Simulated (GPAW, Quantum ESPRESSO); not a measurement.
The Ti L₃ edge of atom 3 in TiTe2 (P-3m1), with 6 Te at 2.77 Å (octahedral, site symmetry -3m), was computed in 2 ways: excited-electron core hole (neutral cell) and no core hole. Program and functional: GPAW, PBE, Gaussian full width 0.9 eV up to 4 eV, rising linearly to 3.5 eV at 25 eV; cells of 3 and 12 atoms (the run without a hole in the smaller).

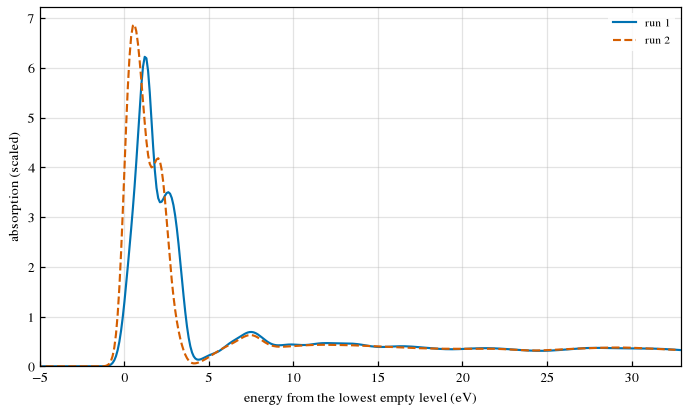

Each run is counted from its own lowest empty level or Fermi level and scaled to a mean of 1 over its first 20 eV.

**Question.** Which run is which?

Run 1: no core hole (area from −2 to 6 eV 14.1, main maxima 1.2 eV (6.22), 2.6 eV (3.50) and 7.5 eV (0.69)). Run 2: excited-electron core hole (neutral cell) (area from −2 to 6 eV 15.4, main maxima 0.6 eV (6.87), 2.0 eV (4.18) and 7.5 eV (0.63)). With each curve scaled to its own mean, the area from −2 to 6 eV with the hole is 15.4 against 14.1, and the centre of weight from −1 to 20 eV moves by -0.6 eV (first and strongest maxima below 20 eV: 1.2 eV (6.22), 2.6 eV (3.50) and 7.5 eV (0.69) without the hole, 0.6 eV (6.87), 2.0 eV (4.18) and 7.5 eV (0.63) with it); the shape changes all the same, by 50 % r.m.s.

Wall times of the underlying runs (GPAW, PBE, TiTe2, cutoff 500 eV), all on 4 MPI ranks of Arm Neoverse V2, shared host:

| run | atoms | k-mesh | spectrum's k-mesh | empty bands | core hole | wall time |
| --- | --- | --- | --- | --- | --- | --- |
| SCF | 3 | 8×8×4 | – | – | – | 7 s |
| core-level spectrum | 3 | 10×10×5 | 6×6×3 | 56 | – | 16 s |
| core-level spectrum | 12 | 3×3×3 | 4×4×4 | 213 | XCH | 5.7 min |

[Hosts, paths, dates, database ids (printed as entryN), source tags and the programs' standing remarks are cut or masked in the printed files.]

[Lists of maxima count a maximum above −3 eV only where it reaches 4 % of the highest in the window and stands out from its surroundings by 2 % of it (1.5 % where it reaches 55 %); shoulders and weaker maxima are passed over, and of the rest the first, up to two pre-edge ones and the few strongest are named.]

[This study's Quantum ESPRESSO runs used version 7.5.]
